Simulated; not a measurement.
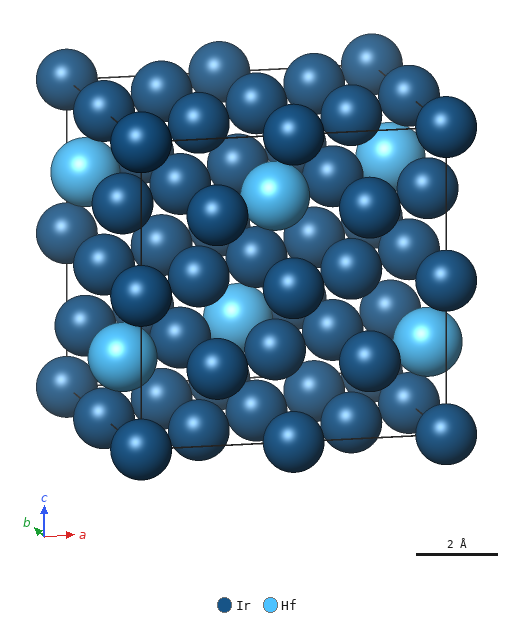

Figure 1. The input geometry (spheres-only view of the cell 4 times as large as that of the calculation, set on its symmetry axes, seen slightly off an axis). An atom can appear more than once, as a periodic image.

## HfIr7: geometry relaxation (part 1 of 2)

- system: HfIr7 (8 atoms in the cell)
- method: DFT r2SCAN, scalar-relativistic, plane waves, PAW, no spin polarisation

The structure derives from a Materials Project entry. It belongs to a series of runs on one base structure; here: 1 of 8 Ir sites taken by Hf, cell and atoms relaxed.

## The input
```yaml
crystal:
  lattice:
    - [0.0, 3.9235883018, 3.9235883018]
    - [3.9235883018, 0.0, 3.9235883018]
    - [3.9235883018, 3.9235883018, 0.0]
  atoms:
    - { symbol: Ir, position: [0.0, 0.0, 0.0] }
    - { symbol: Ir, position: [0.0, 0.0, 0.5] }
    - { symbol: Ir, position: [0.0, 0.5, 0.0] }
    - { symbol: Ir, position: [0.0, 0.5, 0.5] }
    - { symbol: Hf, position: [0.5, 0.0, 0.0] }
    - { symbol: Ir, position: [0.5, 0.0, 0.5] }
    - { symbol: Ir, position: [0.5, 0.5, 0.0] }
    - { symbol: Ir, position: [0.5, 0.5, 0.5] }
basis:
  ecutwfc: 500
kpoints:
  mp_grid: { grid: [8, 8, 8] }
hamiltonian:
  xc: r2scan
scf:
  occupations: { method: gaussian, width: 0.1 }
output:
  forces: true
  stress: true
  eigenvalues: true
relax:
  adjacent_minimum: "off"
  f_tol: 0.015
  max_steps: 60
  cell: { stress_tol: 0.15 }
```

Run on 1 thread of Intel Xeon (Granite Rapids), 192 GiB of memory available, shared host.

Command:
```bash
dft run input.yaml --threads 1 --pin off --max-ram 2560MiB --backend cpu --events-out ev --progress --plain --runs-dir out
```

## Output
```
Engine: dft, x86_64-unknown-linux-gnu
Pseudopotentials: kind: paw
Pseudopotential: Ir, paw, valence charge 17, recommended cutoff 500 eV (meta_gga), Ir.paw
Pseudopotential: Hf, paw, valence charge 26, recommended cutoff 500 eV (meta_gga), Hf.paw
Functional definition: r2SCAN
  parameter k0 = 0.174
  parameter k1 = 0.065
  parameter a1 = 4.9479
  exchange = r2scan_x(k0 = k0, k1 = k1, a1 = a1)
  correlation = r2scan_c
Crystal: 8 atoms, lattice volume = 120.804 Å³
Basis set: ecut = 500 eV, 3119 PW (Γ), exchange–correlation on 180×180×180 points (64 copies of the dense FFT grid, shifted against one another)
Bands: 87, of which v1, the nominal top of the filled ones, is band 73 counted from 1 (72 counted from 0)
Symmetry: 48 space group operations
Space group: Fm-3m (ITA 225), of the structure as read, at distance tolerance 4.9e-5 Å
k-points: 29 of 512
Non-local potential: Ir, projectors of the file, l = 0: 3, l = 1: 2, l = 2: 2, l = 3: 1
Non-local potential: Hf, projectors of the file, l = 0: 3, l = 1: 2, l = 2: 2, l = 3: 3
PAW form: soft (Blöchl's): semilocal exchange-correlation on the pseudo side does not see the compensation charge
PAW frozen core: Ir, regenerated for the run's functional (the file was generated under x = pbe(κ = 0.804, μ = 0.2195149727645171), c = pbe(β = 0.06672455060314922))
PAW frozen core: Hf, regenerated for the run's functional (the file was generated under x = pbe(κ = 0.804, μ = 0.2195149727645171), c = pbe(β = 0.06672455060314922))
PAW one-centre angular grid: Ir, 590 points (default); XC on 160 Gauss nodes
PAW one-centre angular grid: Hf, 974 points (default); XC on 160 Gauss nodes
Initial density: superposition of atomic densities (neutral atoms: chi_scale 0, normalization atom), corrected by the library's trained network
Initial wavefunctions: pseudopotential atomic-orbital guess
Functional: x = r2scan, c = r2scan; τ floored in thin density (d = 2e-4 eV/Å³)
SCF iter   1: F=—  HF=-99377.164799 eV  |F-HF|=—  |Δ(HF+E_count)|=         —  Δρ=1.51e-2  dr2=3.00e-1  dr2_τ=3.14e-1  ethr=1.77e-3  ⟨swp⟩=5.1  Hψ=7850  notcnv=0  defer=41
preconditioner: auto → Kerker (q_TF=auto, 2.813 Å⁻¹)  [metal: Δε(μ)=0.023 eV  Ē_g=10.213 eV  σ=0.100 eV  W_gap=0.13  n_scr=58 (ndim 8)  ℏωp=31.5 eV  f_vac=0.000  D(μ)=5.05/eV (n_scr^D=50)]
SCF iter   2: F=—  HF=-99377.316835 eV  |F-HF|=—  |Δ(HF+E_count)|=   1.52e-1  Δρ=7.93e-3  dr2=8.57e-2  dr2_τ=1.28e-2  ethr=2.07e-4  ⟨swp⟩=2.0  Hψ=4205  notcnv=0  defer=163
SCF iter   3: F=—  HF=-99377.315295 eV  |F-HF|=—  |Δ(HF+E_count)|=   1.54e-3  Δρ=3.48e-3  dr2=1.34e-2  dr2_τ=3.40e-3  ethr=5.91e-5  ⟨swp⟩=2.3  Hψ=3243  notcnv=0  defer=163
SCF iter   4: F=—  HF=-99377.317138 eV  |F-HF|=—  |Δ(HF+E_count)|=   1.84e-3  Δρ=1.07e-3  dr2=1.26e-3  dr2_τ=1.24e-4  ethr=9.22e-6  ⟨swp⟩=2.0  Hψ=3401  notcnv=0  defer=163
SCF iter   5: F=—  HF=-99377.317649 eV  |F-HF|=—  |Δ(HF+E_count)|=   5.11e-4  Δρ=3.93e-4  dr2=2.39e-4  dr2_τ=3.28e-5  ethr=8.68e-7  ⟨swp⟩=2.0  Hψ=4246  notcnv=0  defer=163
SCF iter   6: F=—  HF=-99377.317661 eV  |F-HF|=—  |Δ(HF+E_count)|=   1.23e-5  Δρ=2.03e-4  dr2=6.52e-5  dr2_τ=6.25e-6  ethr=1.65e-7  ⟨swp⟩=2.0  Hψ=4161  notcnv=0  defer=163
SCF iter   7: F=—  HF=-99377.317933 eV  |F-HF|=—  |Δ(HF+E_count)|=   2.71e-4  Δρ=7.22e-5  dr2=4.73e-6  dr2_τ=8.00e-7  ethr=4.49e-8  ⟨swp⟩=2.0  Hψ=3691  notcnv=0  defer=170
SCF iter   8: F=—  HF=-99377.317936 eV  |F-HF|=—  |Δ(HF+E_count)|=   3.34e-6  Δρ=2.41e-5  dr2=6.77e-7  dr2_τ=4.75e-8  ethr=3.26e-9  ⟨swp⟩=2.0  Hψ=4270  notcnv=0  defer=171
SCF iter   9: F=-99377.317937 eV  HF=-99377.317937 eV  |F-HF|=4.45e-8  |Δ(HF+E_count)|=   1.01e-6  Δρ=6.10e-6  dr2=3.34e-8  dr2_τ=1.92e-9  ethr=6.90e-11  ⟨swp⟩=8.1  Hψ=10917  notcnv=0
SCF 1 converged in 9 iterations: F = -99377.317937 eV  dr2 = 3.34e-8
  greatest PAW one-centre occupation: 1.000 electrons in one spin orbital (limit 2), on the Ir atom at site 7 (counted from 0), in its partial waves of l = 1
relax step   1: F+E_penalty+E_count = -99377.31793715 eV  Δ(F+E_penalty+E_count) = +0.000e0 eV  max|allowed force component| = 7.936e-28 eV/Å  Δτ_max = 0.0000 Å  P = -7.787 GPa  Ω = 120.804 Å³  (9 SCF iters, dr2 threshold 1.00e-7 eV, accepted)
Crystal: 8 atoms, lattice volume = 110.699 Å³
Basis set: ecut = 500 eV, 2741 PW (Γ), exchange–correlation on 180×180×180 points (64 copies of the dense FFT grid, shifted against one another)
Initial density: handed on by an earlier stage of this run
Initial wavefunctions: those handed on with the density
iter 1 solved again at ethr=4.93e-4 eV; its pass at ethr=3.10e-3 eV (dr2=7.15e-1 eV) is discarded
SCF iter   1: F=—  HF=-99375.630492 eV  |F-HF|=—  |Δ(HF+E_count)|=         —  Δρ=1.47e-2  dr2=7.25e-1  dr2_τ=1.97e0  ethr=4.93e-4  ⟨swp⟩=1.6  Hψ=10265  notcnv=0
preconditioner: auto → Kerker (q_TF=auto, 2.854 Å⁻¹)  [metal: Δε(μ)=0.016 eV  Ē_g=10.932 eV  σ=0.100 eV  W_gap=0.09  n_scr=50 (ndim 8)  ℏωp=32.9 eV  f_vac=0.000  D(μ)=4.91/eV (n_scr^D=50)]
SCF iter   2: F=—  HF=-99376.894919 eV  |F-HF|=—  |Δ(HF+E_count)|=    1.26e0  Δρ=4.87e-3  dr2=8.24e-2  dr2_τ=1.62e-2  ethr=4.93e-4  ⟨swp⟩=2.0  Hψ=3908  notcnv=0
SCF iter   3: F=—  HF=-99376.888628 eV  |F-HF|=—  |Δ(HF+E_count)|=   6.29e-3  Δρ=2.86e-3  dr2=2.89e-2  dr2_τ=9.15e-4  ethr=5.68e-5  ⟨swp⟩=2.0  Hψ=2782  notcnv=0
SCF iter   4: F=—  HF=-99376.882480 eV  |F-HF|=—  |Δ(HF+E_count)|=   6.15e-3  Δρ=1.37e-3  dr2=5.34e-3  dr2_τ=2.83e-4  ethr=1.99e-5  ⟨swp⟩=2.0  Hψ=3794  notcnv=0
SCF iter   5: F=—  HF=-99376.881848 eV  |F-HF|=—  |Δ(HF+E_count)|=   6.32e-4  Δρ=5.57e-4  dr2=3.24e-4  dr2_τ=7.19e-5  ethr=3.68e-6  ⟨swp⟩=2.0  Hψ=4356  notcnv=0
SCF iter   6: F=—  HF=-99376.882044 eV  |F-HF|=—  |Δ(HF+E_count)|=   1.95e-4  Δρ=2.52e-4  dr2=1.27e-4  dr2_τ=3.11e-5  ethr=2.23e-7  ⟨swp⟩=2.0  Hψ=4524  notcnv=0  defer=1
SCF iter   7: F=—  HF=-99376.882038 eV  |F-HF|=—  |Δ(HF+E_count)|=   5.84e-6  Δρ=9.63e-5  dr2=1.51e-5  dr2_τ=2.41e-6  ethr=8.78e-8  ⟨swp⟩=2.0  Hψ=4282  notcnv=0  defer=1
SCF iter   8: F=-99376.882042 eV  HF=-99376.882042 eV  |F-HF|=3.54e-7  |Δ(HF+E_count)|=   3.97e-6  Δρ=2.83e-5  dr2=5.99e-7  dr2_τ=6.68e-8  ethr=5.52e-10  ⟨swp⟩=4.7  Hψ=11786  notcnv=0
SCF 2 converged in 8 iterations: F = -99376.882042 eV  dr2 = 5.99e-7
  greatest PAW one-centre occupation: 1.001 electrons in one spin orbital (limit 2), on the Ir atom at site 7 (counted from 0), in its partial waves of l = 1
relax step   2: F+E_penalty+E_count = -99376.88204205 eV  Δ(F+E_penalty+E_count) = +4.359e-1 eV  max|allowed force component| = 2.885e-28 eV/Å  Δτ_max = 0.0000 Å  P = +24.522 GPa  Ω = 110.699 Å³  energy of the carried Pulay correction = +6.759e-3 eV  (8 SCF iters, dr2 threshold 8.00e-7 eV, rejected (line search))
Crystal: 8 atoms, lattice volume = 118.203 Å³
Basis set: ecut = 500 eV, 2975 PW (Γ), exchange–correlation on 180×180×180 points (64 copies of the dense FFT grid, shifted against one another)
iter 1 solved again at ethr=3.55e-4 eV; its pass at ethr=3.10e-3 eV (dr2=5.15e-1 eV) is discarded
SCF iter   1: F=—  HF=-99376.361761 eV  |F-HF|=—  |Δ(HF+E_count)|=         —  Δρ=1.29e-2  dr2=5.18e-1  dr2_τ=1.15e0  ethr=3.55e-4  ⟨swp⟩=1.9  Hψ=9932  notcnv=0
preconditioner: auto → Kerker (q_TF=auto, 2.823 Å⁻¹)  [metal: Δε(μ)=0.007 eV  Ē_g=10.224 eV  σ=0.100 eV  W_gap=0.04  n_scr=58 (ndim 8)  ℏωp=31.9 eV  f_vac=0.000  D(μ)=5.59/eV (n_scr^D=58)]
SCF iter   2: F=—  HF=-99377.401014 eV  |F-HF|=—  |Δ(HF+E_count)|=    1.04e0  Δρ=4.29e-3  dr2=5.21e-2  dr2_τ=2.00e-2  ethr=3.55e-4  ⟨swp⟩=2.0  Hψ=3827  notcnv=0
SCF iter   3: F=—  HF=-99377.396485 eV  |F-HF|=—  |Δ(HF+E_count)|=   4.53e-3  Δρ=2.57e-3  dr2=2.59e-2  dr2_τ=9.57e-4  ethr=3.59e-5  ⟨swp⟩=2.0  Hψ=2950  notcnv=0
SCF iter   4: F=—  HF=-99377.391871 eV  |F-HF|=—  |Δ(HF+E_count)|=   4.61e-3  Δρ=9.20e-4  dr2=1.87e-3  dr2_τ=4.37e-4  ethr=1.79e-5  ⟨swp⟩=2.0  Hψ=4213  notcnv=0
SCF iter   5: F=—  HF=-99377.391518 eV  |F-HF|=—  |Δ(HF+E_count)|=   3.54e-4  Δρ=4.04e-4  dr2=1.82e-4  dr2_τ=1.29e-5  ethr=1.29e-6  ⟨swp⟩=2.0  Hψ=3550  notcnv=0
SCF iter   6: F=—  HF=-99377.391627 eV  |F-HF|=—  |Δ(HF+E_count)|=   1.09e-4  Δρ=3.46e-4  dr2=2.73e-4  dr2_τ=5.65e-5  ethr=1.25e-7  ⟨swp⟩=2.0  Hψ=4347  notcnv=0
SCF iter   7: F=—  HF=-99377.391578 eV  |F-HF|=—  |Δ(HF+E_count)|=   4.91e-5  Δρ=7.95e-5  dr2=9.10e-6  dr2_τ=1.50e-6  ethr=1.25e-7  ⟨swp⟩=2.0  Hψ=3550  notcnv=0
SCF iter   8: F=—  HF=-99377.391801 eV  |F-HF|=—  |Δ(HF+E_count)|=   2.23e-4  Δρ=3.17e-5  dr2=7.51e-7  dr2_τ=6.44e-8  ethr=6.27e-9  ⟨swp⟩=2.0  Hψ=4348  notcnv=0
SCF iter   9: F=—  HF=-99377.391802 eV  |F-HF|=—  |Δ(HF+E_count)|=   8.01e-7  Δρ=8.64e-6  dr2=1.13e-7  dr2_τ=9.23e-9  ethr=5.18e-10  ⟨swp⟩=2.0  Hψ=4350  notcnv=0
SCF iter  10: F=—  HF=-99377.391802 eV  |F-HF|=—  |Δ(HF+E_count)|=   1.01e-7  Δρ=2.76e-6  dr2=1.25e-8  dr2_τ=1.14e-9  ethr=7.83e-11  ⟨swp⟩=2.0  Hψ=4384  notcnv=0
SCF iter  11: F=—  HF=-99377.391802 eV  |F-HF|=—  |Δ(HF+E_count)|=   8.86e-9  Δρ=1.06e-6  dr2=1.41e-9  dr2_τ=4.39e-10  ethr=8.59e-12  ⟨swp⟩=2.0  Hψ=4379  notcnv=0
SCF iter  12: F=-99377.391802 eV  HF=-99377.391802 eV  |F-HF|=0.00e0  |Δ(HF+E_count)|=   1.50e-9  Δρ=2.84e-7  dr2=1.23e-10  dr2_τ=1.26e-11  ethr=1.00e-12  ⟨swp⟩=6.4  Hψ=9440  notcnv=0
SCF 3 converged in 12 iterations: F = -99377.391802 eV  dr2 = 1.23e-10
  greatest PAW one-centre occupation: 1.000 electrons in one spin orbital (limit 2), on the Ir atom at site 6 (counted from 0), in its partial waves of l = 1
relax step   3: F+E_penalty+E_count = -99377.39180204 eV  Δ(F+E_penalty+E_count) = -7.386e-2 eV  max|allowed force component| = 3.926e-28 eV/Å  Δτ_max = 0.0000 Å  P = -0.959 GPa  Ω = 118.203 Å³  energy of the carried Pulay correction = +1.685e-3 eV  (12 SCF iters, accepted)
Crystal: 8 atoms, lattice volume = 117.869 Å³
iter 1 solved again at ethr=6.63e-7 eV; its pass at ethr=3.10e-3 eV (dr2=9.62e-4 eV) is discarded
SCF iter   1: F=—  HF=-99377.391085 eV  |F-HF|=—  |Δ(HF+E_count)|=         —  Δρ=5.23e-4  dr2=9.06e-4  dr2_τ=2.07e-3  ethr=6.63e-7  ⟨swp⟩=2.1  Hψ=9151  notcnv=0
preconditioner: auto → Kerker (q_TF=auto, 2.824 Å⁻¹)  [metal: Δε(μ)=0.045 eV  Ē_g=10.359 eV  σ=0.100 eV  W_gap=0.24  n_scr=58 (ndim 8)  ℏωp=31.9 eV  f_vac=0.000  D(μ)=5.28/eV (n_scr^D=58)]
SCF iter   2: F=—  HF=-99377.392839 eV  |F-HF|=—  |Δ(HF+E_count)|=   1.75e-3  Δρ=1.64e-4  dr2=8.88e-5  dr2_τ=2.69e-5  ethr=6.25e-7  ⟨swp⟩=2.5  Hψ=4153  notcnv=0
SCF iter   3: F=—  HF=-99377.393047 eV  |F-HF|=—  |Δ(HF+E_count)|=   2.08e-4  Δρ=9.80e-5  dr2=3.86e-5  dr2_τ=1.47e-6  ethr=6.13e-8  ⟨swp⟩=2.0  Hψ=2757  notcnv=0
SCF iter   4: F=—  HF=-99377.393040 eV  |F-HF|=—  |Δ(HF+E_count)|=   6.44e-6  Δρ=3.80e-5  dr2=3.82e-6  dr2_τ=4.27e-7  ethr=2.66e-8  ⟨swp⟩=2.0  Hψ=4040  notcnv=0
SCF iter   5: F=-99377.393040 eV  HF=-99377.393040 eV  |F-HF|=9.09e-8  |Δ(HF+E_count)|=   4.88e-7  Δρ=1.61e-5  dr2=2.74e-7  dr2_τ=2.79e-8  ethr=5.52e-10  ⟨swp⟩=5.0  Hψ=9940  notcnv=0
SCF 4 converged in 5 iterations: F = -99377.393040 eV  dr2 = 2.74e-7
  greatest PAW one-centre occupation: 1.000 electrons in one spin orbital (limit 2), on the Ir atom at site 1 (counted from 0), in its partial waves of l = 1
relax step   4: F+E_penalty+E_count = -99377.39303989 eV  Δ(F+E_penalty+E_count) = -1.238e-3 eV  max|allowed force component| = 5.654e-29 eV/Å  Δτ_max = 0.0000 Å  P = -0.015 GPa  Ω = 117.869 Å³  energy of the carried Pulay correction = +1.904e-3 eV  (5 SCF iters, dr2 threshold 8.00e-7 eV, accepted)
Initial wavefunctions: pseudopotential atomic-orbital guess (no wavefunctions were taken with the density)
iter 1 solved again at ethr=5.42e-8 eV; its pass at ethr=3.10e-3 eV (dr2=7.86e-5 eV) is discarded
SCF iter   1: F=—  HF=-99377.391011 eV  |F-HF|=—  |Δ(HF+E_count)|=         —  Δρ=8.34e-5  dr2=1.19e-6  dr2_τ=1.31e-5  ethr=5.42e-8  ⟨swp⟩=3.8  Hψ=15205  notcnv=0
preconditioner: auto → Kerker (q_TF=auto, 2.824 Å⁻¹)  [metal: Δε(μ)=0.045 eV  Ē_g=10.354 eV  σ=0.100 eV  W_gap=0.24  n_scr=58 (ndim 8)  ℏωp=31.9 eV  f_vac=0.000  D(μ)=5.29/eV (n_scr^D=58)]
SCF iter   2: F=—  HF=-99377.391233 eV  |F-HF|=—  |Δ(HF+E_count)|=   2.21e-4  Δρ=4.53e-5  dr2=4.32e-7  dr2_τ=3.20e-7  ethr=8.22e-10  ⟨swp⟩=2.0  Hψ=4485  notcnv=0
SCF iter   3: F=—  HF=-99377.391233 eV  |F-HF|=—  |Δ(HF+E_count)|=   2.88e-7  Δρ=1.11e-5  dr2=5.46e-8  dr2_τ=2.43e-8  ethr=2.98e-10  ⟨swp⟩=2.3  Hψ=3908  notcnv=0
SCF iter   4: F=—  HF=-99377.391233 eV  |F-HF|=—  |Δ(HF+E_count)|=   1.30e-8  Δρ=3.04e-6  dr2=1.13e-8  dr2_τ=1.16e-9  ethr=3.77e-11  ⟨swp⟩=2.0  Hψ=4254  notcnv=0
SCF iter   5: F=—  HF=-99377.391233 eV  |F-HF|=—  |Δ(HF+E_count)|=   4.28e-9  Δρ=1.30e-6  dr2=3.21e-9  dr2_τ=3.20e-10  ethr=7.79e-12  ⟨swp⟩=2.0  Hψ=4313  notcnv=0
SCF iter   6: F=-99377.391233 eV  HF=-99377.391233 eV  |F-HF|=7.28e-11  |Δ(HF+E_count)|=   1.02e-9  Δρ=3.78e-7  dr2=3.08e-10  dr2_τ=2.82e-11  ethr=1.00e-12  ⟨swp⟩=3.0  Hψ=9939  notcnv=0
SCF 5 converged in 6 iterations: F = -99377.391233 eV  dr2 = 3.08e-10
relax step   5: F+E_penalty+E_count = -99377.39123285 eV  Δ(F+E_penalty+E_count) = +1.807e-3 eV  max|allowed force component| = 3.208e-29 eV/Å  Δτ_max = 0.0000 Å  P = -0.027 GPa  Ω = 117.869 Å³  stress off target by 2.74e-2 GPa  SCF on the basis re-selected at this cell (its energy is not comparable with the rows above)  (6 SCF iters)
```

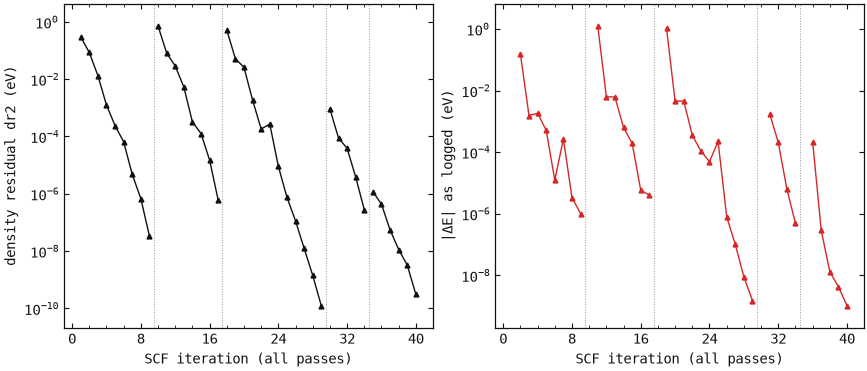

Figure 2. Convergence of the self-consistent field: density residual dr2 and size of the energy change against the SCF iteration. The dotted lines part the SCF passes of the relaxation: geometry steps, rejected trials and re-solves on a re-selected basis. The 5 passes take 5 to 12 iterations each, 40 in all.

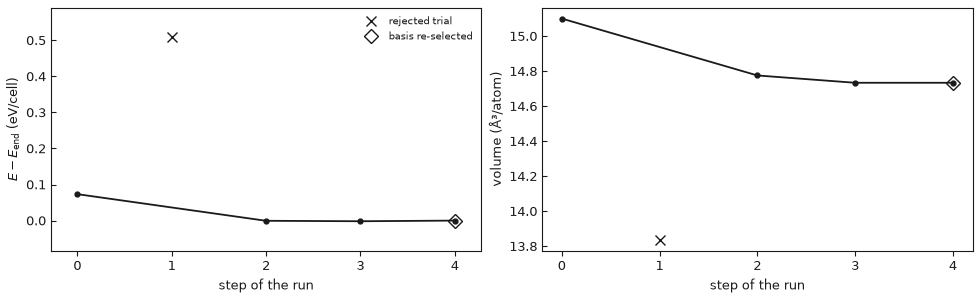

Figure 3. Progress of the relaxation, step by step (the first geometry is step 0 here and step 1 in the log).

Run time: the r2SCAN cell relaxation behind this (8 atoms in its input) took 94 s of wall time on one thread of Intel Xeon 6975P-C (Granite Rapids). The machine was shared, so the time is rough. The program was a development build.
